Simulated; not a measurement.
Single-point calculation of W2N3 (part 1 of 2)

W2N3 (Cm, 60 atoms in the cell), computed with DFT PBE, scalar-relativistic, plane waves, PAW, no spin polarisation.

The structure derives from a Materials Project entry.

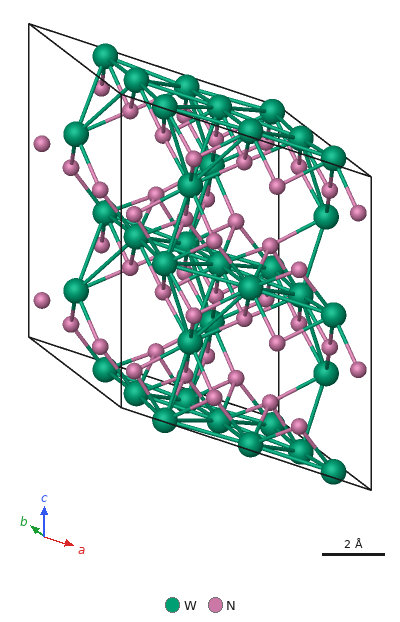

The input geometry (ball-and-stick view of the cell of the calculation, seen slightly off an axis). An atom can appear more than once, as a periodic image. Near neighbours in the periodic cell (some may lie outside the picture): W has 6 N at 2.09 to 2.13 Å and 7 W at 2.86 to 2.99 Å; W has 6 N at 2.07 to 2.09 Å and 8 W at 2.73 to 2.93 Å; W has 6 N at 1.98 to 2.11 Å and 4 W at 2.73 to 2.99 Å; N has 4 W at 1.98 to 2.13 Å.

### The input
```yaml
crystal:
  lattice:
    - [7.505041, -4.30584, 0.0]
    - [0.0, 8.611679, 0.0]
    - [-3.369379, 0.0, 10.160965]
  atoms:
    - { symbol: W, position: [0.225229, 0.444081, 0.004536] }
    - { symbol: W, position: [0.225229, 0.444081, 0.504536] }
    - { symbol: W, position: [0.558562, 0.110748, 0.004536] }
    - { symbol: W, position: [0.558562, 0.110748, 0.504536] }
    - { symbol: W, position: [0.891895, 0.777415, 0.004536] }
    - { symbol: W, position: [0.891895, 0.777415, 0.504536] }
    - { symbol: W, position: [0.215009, 0.107505, 0.492143] }
    - { symbol: W, position: [0.215009, 0.107505, 0.992143] }
    - { symbol: W, position: [0.548343, 0.774171, 0.492143] }
    - { symbol: W, position: [0.548343, 0.774171, 0.992143] }
    - { symbol: W, position: [0.881676, 0.440838, 0.492143] }
    - { symbol: W, position: [0.881676, 0.440838, 0.992143] }
    - { symbol: W, position: [0.225229, 0.781148, 0.004536] }
    - { symbol: W, position: [0.225229, 0.781148, 0.504536] }
    - { symbol: W, position: [0.558562, 0.447814, 0.004536] }
    - { symbol: W, position: [0.558562, 0.447814, 0.504536] }
    - { symbol: W, position: [0.891895, 0.114481, 0.004536] }
    - { symbol: W, position: [0.891895, 0.114481, 0.504536] }
    - { symbol: W, position: [0.005441, 0.50272, 0.260696] }
    - { symbol: W, position: [0.005441, 0.50272, 0.760696] }
    - { symbol: W, position: [0.338774, 0.169387, 0.260696] }
    - { symbol: W, position: [0.338774, 0.169387, 0.760696] }
    - { symbol: W, position: [0.672107, 0.836054, 0.260696] }
    - { symbol: W, position: [0.672107, 0.836054, 0.760696] }
    - { symbol: "N", position: [0.270791, 0.635395, 0.374932] }
    - { symbol: "N", position: [0.270791, 0.635395, 0.874932] }
    - { symbol: "N", position: [0.604124, 0.302062, 0.374932] }
    - { symbol: "N", position: [0.604124, 0.302062, 0.874932] }
    - { symbol: "N", position: [0.937457, 0.968729, 0.374932] }
    - { symbol: "N", position: [0.937457, 0.968729, 0.874932] }
    - { symbol: "N", position: [0.28101, 0.307006, 0.373566] }
    - { symbol: "N", position: [0.28101, 0.307006, 0.873566] }
    - { symbol: "N", position: [0.614343, 0.973673, 0.373566] }
    - { symbol: "N", position: [0.614343, 0.973673, 0.873566] }
    - { symbol: "N", position: [0.947677, 0.640339, 0.373566] }
    - { symbol: "N", position: [0.947677, 0.640339, 0.873566] }
    - { symbol: "N", position: [0.28101, 0.974004, 0.373566] }
    - { symbol: "N", position: [0.28101, 0.974004, 0.873566] }
    - { symbol: "N", position: [0.614343, 0.640671, 0.373566] }
    - { symbol: "N", position: [0.614343, 0.640671, 0.873566] }
    - { symbol: "N", position: [0.947677, 0.307337, 0.373566] }
    - { symbol: "N", position: [0.947677, 0.307337, 0.873566] }
    - { symbol: "N", position: [0.051811, 0.684059, 0.125281] }
    - { symbol: "N", position: [0.051811, 0.684059, 0.625281] }
    - { symbol: "N", position: [0.385144, 0.350726, 0.125281] }
    - { symbol: "N", position: [0.385144, 0.350726, 0.625281] }
    - { symbol: "N", position: [0.718478, 0.017393, 0.125281] }
    - { symbol: "N", position: [0.718478, 0.017393, 0.625281] }
    - { symbol: "N", position: [0.064218, 0.032109, 0.126464] }
    - { symbol: "N", position: [0.064218, 0.032109, 0.626464] }
    - { symbol: "N", position: [0.397551, 0.698775, 0.126464] }
    - { symbol: "N", position: [0.397551, 0.698775, 0.626464] }
    - { symbol: "N", position: [0.730884, 0.365442, 0.126464] }
    - { symbol: "N", position: [0.730884, 0.365442, 0.626464] }
    - { symbol: "N", position: [0.051811, 0.367752, 0.125281] }
    - { symbol: "N", position: [0.051811, 0.367752, 0.625281] }
    - { symbol: "N", position: [0.385144, 0.034418, 0.125281] }
    - { symbol: "N", position: [0.385144, 0.034418, 0.625281] }
    - { symbol: "N", position: [0.718478, 0.701085, 0.125281] }
    - { symbol: "N", position: [0.718478, 0.701085, 0.625281] }
basis:
  ecutwfc: 420
  fft_grid_basis: typed
kpoints:
  mp_grid: { grid: [2, 2, 1] }
hamiltonian:
  xc: pbe
  pseudopotentials: { kind: paw }
scf:
  occupations: { method: gaussian, width: 0.05 }
output:
  forces: true
  stress: false
  eigenvalues: true
  bader: false
  write_density: true
  volumetric_format: npy
```

Machine: 8 threads of AMD EPYC (Zen 3), 64 GiB of memory available, shared host.

Run as:
```bash
dft run input.yaml --threads 8 --pin off --max-ram 16384MiB --backend cpu --events-out ev --progress --plain --runs-dir out
```

### What the program printed
```
Warning: the atoms were moved onto the symmetric positions of the space group found under crystal.symmetry.tolerance 1.0e-5 (fractional; no operation is sought that the atoms, as they stand in a round, miss by more than twice it, and no atom is moved by as much as it), and the run uses the moved positions. Before a round's move an operation carried an atom to 9.96e-6 Å from where it should land, the largest such distance. Atom 4 (counting from 0) moved farthest, by 6.26e-6 Å; the longest move in fractions of the cell, of whichever atom, is 0.06 of the tolerance, in 1 round. To run the atoms as typed, lower crystal.symmetry.tolerance until the operations that they miss are no longer found, or set crystal.symmetry.detect: false (a key that needs symmetry detection or time reversal refuses this as the deck is read). The positions used, in the order of the run's atom list: position: [0.22522866666666672, 0.4440811666666667, 0.004536]; position: [0.22522866666666672, 0.4440811666666667, 0.504536]; position: [0.558562, 0.11074783333333335, 0.004536]; position: [0.558562, 0.11074783333333335, 0.504536]; position: [0.8918953333333333, 0.7774145000000001, 0.004536]; position: [0.8918953333333333, 0.7774145000000001, 0.504536]; position: [0.21500933333333333, 0.10750466666666672, 0.492143]; position: [0.21500933333333333, 0.10750466666666672, 0.992143]; position: [0.5483426666666666, 0.7741713333333334, 0.492143]; position: [0.5483426666666666, 0.7741713333333334, 0.992143]; position: [0.881676, 0.440838, 0.492143]; position: [0.881676, 0.440838, 0.992143]; position: [0.22522866666666672, 0.7811475000000001, 0.004536]; position: [0.22522866666666672, 0.7811475000000001, 0.504536]; position: [0.558562, 0.4478141666666667, 0.004536]; position: [0.558562, 0.4478141666666667, 0.504536]; position: [0.8918953333333333, 0.11448083333333332, 0.004536]; position: [0.8918953333333333, 0.11448083333333332, 0.504536]; position: [0.0054406666666666536, 0.5027203333333333, 0.260696]; position: [0.0054406666666666536, 0.5027203333333333, 0.760696]; position: [0.338774, 0.16938700000000007, 0.260696]; position: [0.338774, 0.16938700000000007, 0.760696]; position: [0.6721073333333334, 0.8360536666666667, 0.260696]; position: [0.6721073333333334, 0.8360536666666667, 0.760696]; position: [0.2707906666666666, 0.6353953333333334, 0.374932]; position: [0.2707906666666666, 0.6353953333333334, 0.874932]; position: [0.604124, 0.302062, 0.374932]; position: [0.604124, 0.302062, 0.874932]; position: [0.9374573333333334, 0.9687286666666668, 0.374932]; position: [0.9374573333333334, 0.9687286666666668, 0.874932]; position: [0.28101, 0.307006, 0.373566]; position: [0.28101, 0.307006, 0.873566]; position: [0.6143433333333332, 0.9736726666666667, 0.373566]; position: [0.6143433333333332, 0.9736726666666667, 0.873566]; position: [0.9476766666666666, 0.6403393333333334, 0.373566]; position: [0.9476766666666666, 0.6403393333333334, 0.873566]; position: [0.28101, 0.9740040000000001, 0.373566]; position: [0.28101, 0.9740040000000001, 0.873566]; position: [0.6143433333333332, 0.6406706666666667, 0.373566]; position: [0.6143433333333332, 0.6406706666666667, 0.873566]; position: [0.9476766666666666, 0.30733733333333335, 0.373566]; position: [0.9476766666666666, 0.30733733333333335, 0.873566]; position: [0.051811, 0.6840593333333334, 0.125281]; position: [0.051811, 0.6840593333333334, 0.625281]; position: [0.38514433333333337, 0.350726, 0.125281]; position: [0.38514433333333337, 0.350726, 0.625281]; position: [0.7184776666666667, 0.017392666666666633, 0.125281]; position: [0.7184776666666667, 0.017392666666666633, 0.625281]; position: [0.06421766666666663, 0.032108833333333385, 0.126464]; position: [0.06421766666666663, 0.032108833333333385, 0.626464]; position: [0.397551, 0.6987755000000001, 0.126464]; position: [0.397551, 0.6987755000000001, 0.626464]; position: [0.7308843333333332, 0.3654421666666667, 0.126464]; position: [0.7308843333333332, 0.3654421666666667, 0.626464]; position: [0.051811, 0.3677516666666667, 0.125281]; position: [0.051811, 0.3677516666666667, 0.625281]; position: [0.38514433333333337, 0.03441833333333337, 0.125281]; position: [0.38514433333333337, 0.03441833333333337, 0.625281]; position: [0.7184776666666667, 0.7010850000000001, 0.125281]; position: [0.7184776666666667, 0.7010850000000001, 0.625281]; The lattice was moved too: crystal.lattice keeps the space group found at crystal.symmetry.tolerance 1.0e-5 only nearly: the operation that it misses by the most changes a squared length by the fraction 1.40e-7. The run uses the lattice that is a stretch of the typed one, with no rotation, onto the one that keeps every operation to a double's rounding (on a very oblique basis the stretch itself rounds by more); the deck's lattice vector that moved farthest moved by 3.02e-7 Å. To run the lattice as typed, set crystal.symmetry.tolerance under 1.40e-7, the least fraction by which an operation that the lattice misses changes a squared length (the same key also sets how far an atom may lie from its image, so lowering it can lose operations that the atoms keep only within it), or set crystal.symmetry.detect: false, as for the atoms. crystal.lattice made exact, in Å and degrees: [[7.505040856568435, -4.305839749999998, -4.7561949579081664e-8], [2.868631561446553e-7, 8.611678999999995, 9.512390744260243e-8], [-3.369379, 6.617444900424221e-23, 10.160965]]. Pasted over the deck's crystal.lattice, beside positions in fractional coordinates, it runs the same cell (given as lengths and angles, that cell in the form's own orientation, a rigid turn of the misfit's size from the one run here, for which a checkpoint.post_process_only pass over this run's state can be refused: where this run relaxes nothing, give such a pass this deck's own crystal.lattice, as typed; behind a relaxation, as crystal.lattice, the state's own cell, identity.cell in its checkpoint.json), and a matrix so pasted ends this notice, except on a very skew basis of the lattice, where the rounding of the pasted numbers themselves can read as a misfit: the cell is then moved again, and that move is told again. The lattice as run is in this notice's lattice.as_run_ang field (Run.prep()["deck_notices"] in Python, the deck_notice line of an events file, deck_notices of dft run --dry-run=json, or deck_notices in record.json in the deck's checkpoint.write directory).
Engine: dft, x86_64-unknown-linux-gnu
Pseudopotentials: kind: paw
Pseudopotential: W, paw, valence charge 14, recommended cutoff 420 eV (normal), W.paw
Pseudopotential: N, paw, valence charge 5, recommended cutoff 420 eV (normal), N.paw
Functional definition: PBE
  parameter kappa = 0.804
  parameter beta = 0.06672455060314922
  exchange = pbe_x(kappa = kappa, mu = beta*pi^2/3)
  correlation = pbe_c(beta = beta)
Crystal: 60 atoms, lattice volume = 656.713 Å³
Basis set: ecut = 420 eV, 12829 PW (Γ), exchange–correlation on 120×120×144 points (8 copies of the dense FFT grid, shifted against one another)
Bands: 318, of which v1, the nominal top of the filled ones, is band 258 counted from 1 (257 counted from 0)
Symmetry: 12 space group operations
Space group: Cm (ITA 8), of the structure as read, at distance tolerance 8.7e-5 Å
k-points: 3 of 4
Non-local potential: W, projectors of the file, l = 0: 3, l = 1: 2, l = 2: 2, l = 3: 1
Non-local potential: N, projectors of the file, l = 0: 2, l = 1: 2, l = 2: 1
PAW form: soft (Blöchl's): semilocal exchange-correlation on the pseudo side does not see the compensation charge
PAW one-centre angular grid: W, 590 points (default); XC on 64 Gauss nodes
PAW one-centre angular grid: N, 110 points (default); XC on 64 Gauss nodes
Initial density: superposition of atomic densities (neutral atoms: chi_scale 0, normalization atom), corrected by the library's trained network
Initial wavefunctions: pseudopotential atomic-orbital guess
Functional: x = pbe(κ = 0.804, μ = 0.2195149727645171), c = pbe(β = 0.06672455060314922)
SCF iter   1: F=—  HF=-263086.994212 eV  |F-HF|=—  |Δ(HF+E_count)|=         —  Δρ=1.60e-2  dr2=3.54e0  ethr=1.77e-3  ⟨swp⟩=7.0  Hψ=3823  notcnv=0  defer=52
preconditioner: auto → Resta (q_TF=auto, 2.621 Å⁻¹)  ε∞=8.3  [insulator: Δε(μ)=0.285 eV  Ē_g=9.648 eV  σ=0.050 eV  W_gap=1.00  n_scr=208 (ndim 8)  ℏωp=26.1 eV  f_vac=0.026  D(μ)=0.00/eV (n_scr^D=0)  ε∞_Penn≈8.3]
SCF iter   2: F=—  HF=-263086.482907 eV  |F-HF|=—  |Δ(HF+E_count)|=   5.11e-1  Δρ=5.52e-3  dr2=1.03e-1  ethr=6.86e-4  ⟨swp⟩=2.0  Hψ=1133  notcnv=0  defer=146
SCF iter   3: F=—  HF=-263086.498228 eV  |F-HF|=—  |Δ(HF+E_count)|=   1.53e-2  Δρ=2.99e-3  dr2=3.22e-2  ethr=2.00e-5  ⟨swp⟩=2.0  Hψ=1185  notcnv=0  defer=89
automatic band count: iteration 3 solves 299 bands in place of 318: the levels show a gap, and the empty bands left out lie too high to hold charge; the band table lists the bands solved (type scf.n_extra_bands for more)
SCF iter   4: F=—  HF=-263086.504480 eV  |F-HF|=—  |Δ(HF+E_count)|=   6.25e-3  Δρ=8.37e-4  dr2=6.33e-3  ethr=6.23e-6  ⟨swp⟩=2.0  Hψ=1581  notcnv=0  defer=89
SCF iter   5: F=—  HF=-263086.503428 eV  |F-HF|=—  |Δ(HF+E_count)|=   1.05e-3  Δρ=2.31e-4  dr2=3.76e-4  ethr=1.23e-6  ⟨swp⟩=2.0  Hψ=1269  notcnv=0  defer=89
SCF iter   6: F=—  HF=-263086.503346 eV  |F-HF|=—  |Δ(HF+E_count)|=   8.22e-5  Δρ=1.16e-4  dr2=1.33e-4  ethr=7.28e-8  ⟨swp⟩=2.3  Hψ=1583  notcnv=0  defer=89
SCF iter   7: F=—  HF=-263086.503368 eV  |F-HF|=—  |Δ(HF+E_count)|=   2.21e-5  Δρ=3.69e-5  dr2=1.45e-5  ethr=2.58e-8  ⟨swp⟩=2.0  Hψ=1255  notcnv=0  defer=89
SCF iter   8: F=—  HF=-263086.502546 eV  |F-HF|=—  |Δ(HF+E_count)|=   8.22e-4  Δρ=1.45e-5  dr2=2.13e-6  ethr=2.81e-9  ⟨swp⟩=2.0  Hψ=1507  notcnv=0  defer=89
SCF iter   9: F=—  HF=-263086.502547 eV  |F-HF|=—  |Δ(HF+E_count)|=   8.08e-7  Δρ=7.46e-6  dr2=5.33e-7  ethr=4.13e-10  ⟨swp⟩=2.3  Hψ=1295  notcnv=0  defer=89
SCF iter  10: F=—  HF=-263086.502547 eV  |F-HF|=—  |Δ(HF+E_count)|=  1.75e-10  Δρ=4.01e-6  dr2=1.26e-7  ethr=1.03e-10  ⟨swp⟩=2.0  Hψ=1293  notcnv=0  defer=89
SCF iter  11: F=-263086.502547 eV  HF=-263086.502547 eV  |F-HF|=4.07e-10  |Δ(HF+E_count)|=   1.02e-8  Δρ=1.31e-6  dr2=1.27e-8  ethr=1.94e-11  ⟨swp⟩=12.3  Hψ=3469  notcnv=0
SCF 1 converged in 11 iterations: F = -263086.502547 eV  dr2 = 1.27e-8
  greatest PAW one-centre occupation: 1.000 electrons in one spin orbital (limit 2), on the W atom at site 23 (counted from 0), in its partial waves of l = 0
```

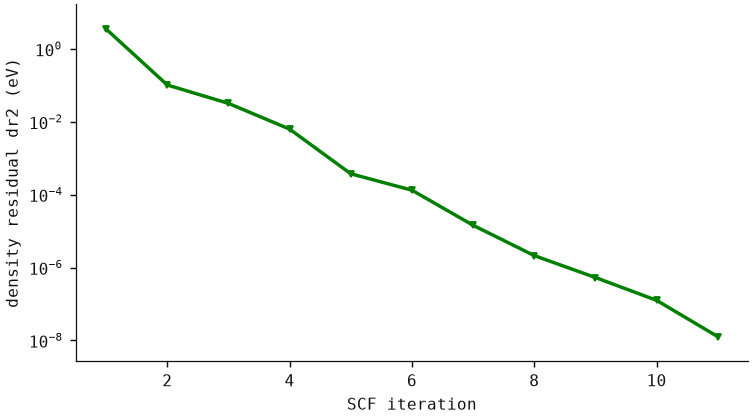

Convergence of the self-consistent field: density residual dr2 against the SCF iteration. The residual falls at every step.

```
SCF converged after 11 iterations
Free energy (F): -263086.502547 eV
Harris-Foulkes:  -263086.502547 eV  (|F-HF|=4.07e-10)
Internal energy: -263086.502540 eV  (E = F + TS)
E sigma→0 (E₀):  -263086.502544 eV
Entropy (-TS):   -0.000007 eV (-0.000 meV/atom)
Fermi energy:    16.770488 eV
--- Per-component energies (eV) ---
  E_band       = -3000.885570
  E_kinetic    = 15526.006540
  E_local      = -29090.780865  (includes V_loc(G=0)·N_el)
  E_nonlocal   = 1613.241854
  E_hartree    = 10554.347807
  E_xc         = -8578.986190
  E_vxc        = -8492.146008  (∫ρ·V_xc dr)
  E_paw        = -210062.497836  (= ΣΔE_a)
  E_vpaw       = -3665.904746  (= ΣTr[D̂ρ^β])
  E_aug_tail   = 0.002357  (compensation charges beyond the density's cutoff)
  E_ewald      = -43047.836208
  E_smearing   = -0.000007  (= −TS)
  E_closure    = 0.000000  (closes the sum)
  Σ components = -263086.502547   (vs F -263086.502547, Δ=0.00e0)
```

Cost: the run behind this (60 atoms in its input) needed 7.7 s on 8 threads of AMD EPYC 7R43 (Zen 3). The machine was shared, and the program was a development build.
